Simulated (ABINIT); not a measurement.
# Dielectric calculation, with input and output: CsH (part 1 of 2)

System: CsH (Fm-3m, 2 atoms in the cell).
Method: Kohn-Sham DFT of a periodic cell, LDA, PseudoDojo NC SR LDA v0.4.1 standard, no spin polarisation (ABINIT 10.8.3).

The structure derives from an entry of the Crystallography Open Database.

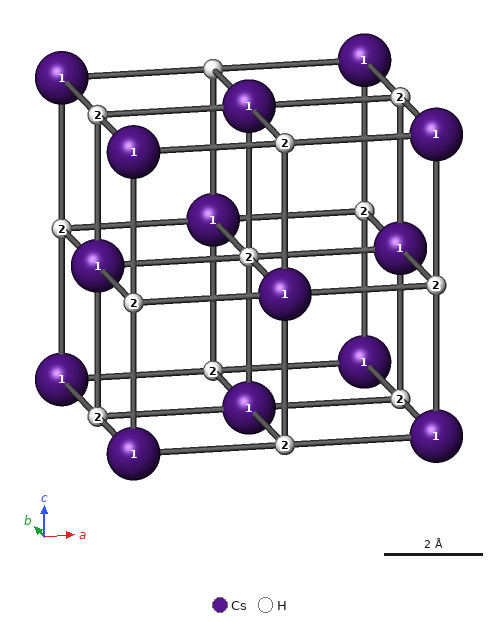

Fig. 1: The input geometry (ball-and-stick view of the cell 4 times as large as that of the calculation, set on its symmetry axes, seen slightly off an axis; atoms are numbered from 1 in the order of the input). Near neighbours in the crystal (not all of them lie inside the picture): Cs has 6 H at 3.19 Å; H has 6 Cs at 3.19 Å.

**Input file**
```
# Datasets
ndtset 3

# Pseudopotentials
pp_dirpath "./"
pseudos "Cs.upf, H.upf"

# Structure
acell 8.519854491 8.519854491 8.519854491
rprim
     0.0000000000     0.7071067812     0.7071067812
     0.7071067812     0.0000000000     0.7071067812
     0.7071067812     0.7071067812     0.0000000000
ntypat 2
znucl 55 1
natom 2
typat 1 2
xred
            0.0            0.0            0.0
            1/2            1/2            1/2

# Plane-wave basis
ecut 28.0

# k points
ngkpt 4 4 4
nshiftk 4
shiftk
     0.5000000000     0.5000000000     0.5000000000
     0.5000000000     0.0000000000     0.0000000000
     0.0000000000     0.5000000000     0.0000000000
     0.0000000000     0.0000000000     0.5000000000

# Exchange and correlation
ixc 7

# Bands and occupations
nband 5
occopt 1

# SCF cycle
nstep 80
diemac 6.0

# Output
prteig 0
prtebands 0
prtwf 0
prtden 0
prtpot 0

# Dataset 1: ground state
kptopt1 1
tolvrs1 1.0e-15
prtwf1 1

# Dataset 2: derivatives of the wave functions by k
iscf2 -3
rfelfd2 2
rfdir2 1 1 1
getwfk2 1
kptopt2 2
nqpt2 1
qpt2 0.0 0.0 0.0
tolwfr2 1.0e-18
prtwf2 1

# Dataset 3: response at q = 0 to electric field
rfelfd3 3
rfdir3 1 1 1
getwfk3 1
getddk3 2
kptopt3 2
nqpt3 1
qpt3 0.0 0.0 0.0
tolvrs3 1.0e-10
```

**File mrgddb.in**
```
merged_DDB
CsH
2
runo_DS1_DDB
runo_DS3_DDB
```

**File anaddb.abi**
```
ddb_filepath "merged_DDB"
output_file "anaddb.abo"
outdata_prefix "ana"
asr 2
chneut 1
dipdip 1
dieflag 2
enunit 0
```

Command:
```bash
mpirun --bind-to none -np 4 abinit run.abi > log 2>&1
mrgddb < mrgddb.in > mrgddb.log 2>&1
anaddb anaddb.abi > anaddb.log 2>&1
```

**Log**
```
.Version 10.8.3 of ABINIT
 DATASET    1 : space group Fm -3 m (#225); Bravais cF (face-center cubic)
================================================================================
 Values of the parameters that define the memory need for DATASET  1.
     intxc =       0    ionmov =       0      iscf =       7    lmnmax =       8
     lnmax =       8     mgfft =      45  mpssoang =       4    mqgrid =    3001
     natom =       2  nloc_mem =       1    nspden =       1   nspinor =       1
    nsppol =       1      nsym =      48    n1xccc =    2501    ntypat =       2
    occopt =       1   xclevel =       1
       mpw =        3108          nfft =       91125          nkpt =          10
================================================================================
================================================================================

 DATASET    2 : space group Fm -3 m (#225); Bravais cF (face-center cubic)
================================================================================
 Values of the parameters that define the memory need for DATASET  2 (RF).
     intxc =       0      iscf =      -3    lmnmax =       8     lnmax =       8
     mgfft =      45  mpssoang =       4    mqgrid =    3001     natom =       2
  nloc_mem =       1    nspden =       1   nspinor =       1    nsppol =       1
      nsym =      48    n1xccc =    2501    ntypat =       2    occopt =       1
   xclevel =       1
      nfft =       91125          nkpt =         128
================================================================================
================================================================================

 DATASET    3 : space group Fm -3 m (#225); Bravais cF (face-center cubic)
================================================================================
 Values of the parameters that define the memory need for DATASET  3 (RF).
     intxc =       0      iscf =       7    lmnmax =       8     lnmax =       8
     mgfft =      45  mpssoang =       4    mqgrid =    3001     natom =       2
  nloc_mem =       1    nspden =       1   nspinor =       1    nsppol =       1
      nsym =      48    n1xccc =    2501    ntypat =       2    occopt =       1
   xclevel =       1
      nfft =       91125          nkpt =         128
================================================================================
================================================================================

--------------------------------------------------------------------------------
------------- Echo of variables that govern the present computation ------------
--------------------------------------------------------------------------------
 -outvars: echo values of preprocessed input variables --------
            acell      8.5198544910E+00  8.5198544910E+00  8.5198544910E+00 Bohr
              amu      1.32905430E+02  1.00794000E+00
           diemac      6.00000000E+00
             ecut      2.80000000E+01 Hartree
           getddk1          0
           getddk2          0
           getddk3          2
           getwfk1          0
           getwfk2          1
           getwfk3          1
             iscf1          7
             iscf2         -3
             iscf3          7
              ixc           7
           jdtset        1    2    3
                       outvar_i_n : Printing only first  50 k-points.
           kptopt1          1
           kptopt2          2
           kptopt3          2
         kptrlatt        4   -4    4     -4    4    4     -4   -4    4
          kptrlen      4.81955751E+01
            natom           2
            nband1          5
            nband2          5
            nband3          5
           ndtset           3
            ngfft          45      45      45
             nkpt1         10
             nkpt2        128
             nkpt3        128
             nqpt1          0
             nqpt2          1
             nqpt3          1
            nstep          80
             nsym          48
           ntypat           2
        optdriver1          0
        optdriver2          1
        optdriver3          1
           prtden           0
        prtebands           0
           prteig           0
            prtwf1          1
            prtwf2          1
            prtwf3          0
           rfelfd1          0
           rfelfd2          2
           rfelfd3          3
            rprim      0.0000000000E+00  7.0710678120E-01  7.0710678120E-01
                       7.0710678120E-01  0.0000000000E+00  7.0710678120E-01
                       7.0710678120E-01  7.0710678120E-01  0.0000000000E+00
           shiftk      5.00000000E-01  5.00000000E-01  5.00000000E-01
          spgroup         225
           tolvrs1     1.00000000E-15
           tolvrs2     0.00000000E+00
           tolvrs3     1.00000000E-10
           tolwfr1     0.00000000E+00
           tolwfr2     1.00000000E-18
           tolwfr3     0.00000000E+00
            typat      1  2
                       outvars : Printing only first  50 k-points.
           xangst      0.0000000000E+00  0.0000000000E+00  0.0000000000E+00
                       3.1879999979E+00  3.1879999979E+00  3.1879999979E+00
            xcart      0.0000000000E+00  0.0000000000E+00  0.0000000000E+00
                       6.0244468854E+00  6.0244468854E+00  6.0244468854E+00
             xred      0.0000000000E+00  0.0000000000E+00  0.0000000000E+00
                       5.0000000000E-01  5.0000000000E-01  5.0000000000E-01
            znucl       55.00000    1.00000

================================================================================

 chkinp: Checking input parameters for consistency, jdtset=   1.

 chkinp: Checking input parameters for consistency, jdtset=   2.

 chkinp: Checking input parameters for consistency, jdtset=   3.

================================================================================
== DATASET  1 ==================================================================

--- !DatasetInfo
iteration_state: {dtset: 1, }
dimensions: {natom: 2, nkpt: 10, mband: 5, nsppol: 1, nspinor: 1, nspden: 1, mpw: 3108, }
cutoff_energies: {ecut:  28.0, pawecutdg:  -1.0, }
electrons: {nelect:   1.00000000E+01, charge:   0.00000000E+00, occopt:   1.00000000E+00, tsmear:   1.00000000E-02, }
meta: {optdriver: 0, ionmov: 0, optcell: 0, iscf: 7, paral_kgb: 0, }
...

 Exchange-correlation functional for the present dataset will be:
  LDA: Perdew-Wang 92 LSD fit to Ceperley-Alder data - ixc=7
  J.P.Perdew and Y.Wang, PRB 45, 13244 (1992)

 Real(R)+Recip(G) space primitive vectors, cartesian coordinates (Bohr,Bohr^-1):
 R(1)=  0.0000000  6.0244469  6.0244469  G(1)= -0.0829952  0.0829952  0.0829952
 R(2)=  6.0244469  0.0000000  6.0244469  G(2)=  0.0829952 -0.0829952  0.0829952
 R(3)=  6.0244469  6.0244469  0.0000000  G(3)=  0.0829952  0.0829952 -0.0829952
 Unit cell volume ucvol=  4.3730207E+02 bohr^3
 Angles (23,13,12)=  6.00000000E+01  6.00000000E+01  6.00000000E+01 degrees

 getcut: wavevector=  0.0000  0.0000  0.0000  ngfft=  45  45  45
         ecut(hartree)=     28.000   => boxcut(ratio)=   2.16809

--- Pseudopotential description ------------------------------------------------
- pspini: atom type   1  psp file is ./Cs.upf
  55.00000   9.00000  201201                  znucl, zion, pspdat
12 -1012 3 -1 2328                            pspcod,pspxc,lmax,lloc,mmax
     nproj     2     2     2     2

- pspini: atom type   2  psp file is ./H.upf
   1.00000   1.00000  180309                  znucl, zion, pspdat
12 -1012 1 -1 1180                            pspcod,pspxc,lmax,lloc,mmax
     nproj     2     1     0     0

   2.20416525E+02                                ecore*ucvol(ha*bohr**3)
--------------------------------------------------------------------------------

================================================================================

--- !BeginCycle
iteration_state: {dtset: 1, }
solver: {iscf: 7, nstep: 80, nline: 4, wfoptalg: 0, }
tolerances: {tolvrs: 1.00E-15, }
...

     iter   Etot(hartree)      deltaE(h)  residm     vres2
 ETOT  1  -24.001518377594    -2.400E+01 1.744E-02 2.097E+02
 ETOT  2  -24.025710290304    -2.419E-02 7.169E-06 6.249E+00
 ETOT  3  -24.026854126035    -1.144E-03 1.527E-05 2.460E-01
 ETOT  4  -24.026873715019    -1.959E-05 6.752E-07 4.947E-04
 ETOT  5  -24.026873799133    -8.411E-08 2.146E-08 7.880E-05
 ETOT  6  -24.026873809540    -1.041E-08 4.074E-10 4.442E-07
 ETOT  7  -24.026873809718    -1.775E-10 1.986E-11 1.244E-08
 ETOT  8  -24.026873809728    -9.987E-12 6.872E-13 1.060E-08
 ETOT  9  -24.026873809731    -3.389E-12 1.057E-13 1.254E-11
 ETOT 10  -24.026873809729     1.908E-12 7.649E-15 9.219E-12
 ETOT 11  -24.026873809729     2.842E-14 4.749E-16 1.310E-12
 ETOT 12  -24.026873809729     1.172E-13 5.387E-17 3.396E-15
 ETOT 13  -24.026873809729    -9.237E-14 3.733E-18 5.921E-15
 ETOT 14  -24.026873809728     6.040E-13 3.418E-19 1.914E-17

 At SCF step   14       vres2   =  1.91E-17 < tolvrs=  1.00E-15 =>converged.

 Cartesian components of stress tensor (hartree/bohr^3)
  sigma(1 1)=  4.46115279E-05  sigma(3 2)=  0.00000000E+00
  sigma(2 2)=  4.46115279E-05  sigma(3 1)=  0.00000000E+00
  sigma(3 3)=  4.46115279E-05  sigma(2 1)=  0.00000000E+00

--- !ResultsGS
iteration_state: {dtset: 1, }
comment   : Summary of ground state results
lattice_vectors:
- [  0.0000000,   6.0244469,   6.0244469, ]
- [  6.0244469,   0.0000000,   6.0244469, ]
- [  6.0244469,   6.0244469,   0.0000000, ]
lattice_lengths: [   8.51985,    8.51985,    8.51985, ]
lattice_angles: [ 60.000,  60.000,  60.000, ] # degrees, (23, 13, 12)
lattice_volume:   4.3730207E+02
convergence: {deltae:  6.040E-13, res2:  1.914E-17, residm:  3.418E-19, diffor: null, }
etotal    :  -2.40268738E+01
entropy   :   0.00000000E+00
fermie    :   5.66671372E-02
cartesian_stress_tensor: # hartree/bohr^3
- [  4.46115279E-05,   0.00000000E+00,   0.00000000E+00, ]
- [  0.00000000E+00,   4.46115279E-05,   0.00000000E+00, ]
- [  0.00000000E+00,   0.00000000E+00,   4.46115279E-05, ]
pressure_GPa:  -1.3125E+00
xred      :
- [  0.0000E+00,   0.0000E+00,   0.0000E+00, Cs]
- [  5.0000E-01,   5.0000E-01,   5.0000E-01,  H]
cartesian_forces: # hartree/bohr
- [ -0.00000000E+00,  -0.00000000E+00,  -0.00000000E+00, ]
- [ -0.00000000E+00,  -0.00000000E+00,  -0.00000000E+00, ]
force_length_stats: {min:   0.00000000E+00, max:   0.00000000E+00, mean:   0.00000000E+00, }
...

 Integrated electronic density in atomic spheres:
 ------------------------------------------------
 Atom  Sphere_radius  Integrated_density
    1        2.00000          4.47249443
    2        2.00000          1.08628709
================================================================================

 ----iterations are completed or convergence reached----

 Mean square residual over all n,k,spin=   53.923E-21; max=  34.179E-20
 reduced coordinates (array xred) for    2 atoms
       0.000000000000      0.000000000000      0.000000000000
       0.500000000000      0.500000000000      0.500000000000
 rms dE/dt=  0.0000E+00; max dE/dt=  0.0000E+00; dE/dt below (all hartree)
    1       0.000000000000      0.000000000000      0.000000000000
    2       0.000000000000      0.000000000000      0.000000000000

 cartesian coordinates (angstrom) at end:
    1      0.00000000000000     0.00000000000000     0.00000000000000
    2      3.18799999789883     3.18799999789883     3.18799999789883

 cartesian forces (hartree/bohr) at end:
    1     -0.00000000000000    -0.00000000000000    -0.00000000000000
    2     -0.00000000000000    -0.00000000000000    -0.00000000000000
 frms,max,avg= 0.0000000E+00 0.0000000E+00   0.000E+00  0.000E+00  0.000E+00 h/b

 cartesian forces (eV/Angstrom) at end:
    1     -0.00000000000000    -0.00000000000000    -0.00000000000000
    2     -0.00000000000000    -0.00000000000000    -0.00000000000000
 frms,max,avg= 0.0000000E+00 0.0000000E+00   0.000E+00  0.000E+00  0.000E+00 e/A
 length scales=  8.519854491000  8.519854491000  8.519854491000 bohr
              =  4.508512833788  4.508512833788  4.508512833788 angstroms
 Fermi (or HOMO) energy (hartree) =   0.05667   Average Vxc (hartree)=  -0.28350
 Eigenvalues (hartree) for nkpt=  10  k points:
 kpt#   1, nband=  5, wtk=  0.09375, kpt= -0.1250 -0.2500  0.0000 (reduced coord)
  -0.72500   -0.23976   -0.22893   -0.22848    0.02280
 prteigrs : prtvol=0 or 1, do not print more k-points.

--- !EnergyTerms
iteration_state     : {dtset: 1, }
comment             : Components of total free energy in Hartree
kinetic             :  5.64841821838885E+00
hartree             :  3.20043235370956E+00
xc                  : -7.18812133998075E+00
Ewald energy        : -1.64153610085645E+01
psp_core            :  5.04037229555116E-01
local_psp           : -1.30818146244438E+01
non_local_psp       :  3.30553536160710E+00
total_energy        : -2.40268738097284E+01
total_energy_eV     : -6.53804543519965E+02
band_energy         : -2.80228058961352E+00
...

 Cartesian components of stress tensor (hartree/bohr^3)
  sigma(1 1)=  4.46115279E-05  sigma(3 2)=  0.00000000E+00
  sigma(2 2)=  4.46115279E-05  sigma(3 1)=  0.00000000E+00
  sigma(3 3)=  4.46115279E-05  sigma(2 1)=  0.00000000E+00

-Cartesian components of stress tensor (GPa)         [Pressure= -1.3125E+00 GPa]
- sigma(1 1)=  1.31251647E+00  sigma(3 2)=  0.00000000E+00
- sigma(2 2)=  1.31251647E+00  sigma(3 1)=  0.00000000E+00
- sigma(3 3)=  1.31251647E+00  sigma(2 1)=  0.00000000E+00

================================================================================
== DATASET  2 ==================================================================

--- !DatasetInfo
iteration_state: {dtset: 2, }
dimensions: {natom: 2, nkpt: 128, mband: 5, nsppol: 1, nspinor: 1, nspden: 1, mpw: 3108, }
cutoff_energies: {ecut:  28.0, pawecutdg:  -1.0, }
electrons: {nelect:   1.00000000E+01, charge:   0.00000000E+00, occopt:   1.00000000E+00, tsmear:   1.00000000E-02, }
meta: {optdriver: 1, rfelfd: 2, }
...

 mkfilename : getwfk/=0, take file _WFK from output of DATASET   1.

 Exchange-correlation functional for the present dataset will be:
  LDA: Perdew-Wang 92 LSD fit to Ceperley-Alder data - ixc=7
  J.P.Perdew and Y.Wang, PRB 45, 13244 (1992)

 Real(R)+Recip(G) space primitive vectors, cartesian coordinates (Bohr,Bohr^-1):
 R(1)=  0.0000000  6.0244469  6.0244469  G(1)= -0.0829952  0.0829952  0.0829952
 R(2)=  6.0244469  0.0000000  6.0244469  G(2)=  0.0829952 -0.0829952  0.0829952
 R(3)=  6.0244469  6.0244469  0.0000000  G(3)=  0.0829952  0.0829952 -0.0829952
 Unit cell volume ucvol=  4.3730207E+02 bohr^3
 Angles (23,13,12)=  6.00000000E+01  6.00000000E+01  6.00000000E+01 degrees
 setup1 : take into account q-point for computing boxcut.

 getcut: wavevector=  0.0000  0.0000  0.0000  ngfft=  45  45  45
         ecut(hartree)=     28.000   => boxcut(ratio)=   2.16809
```
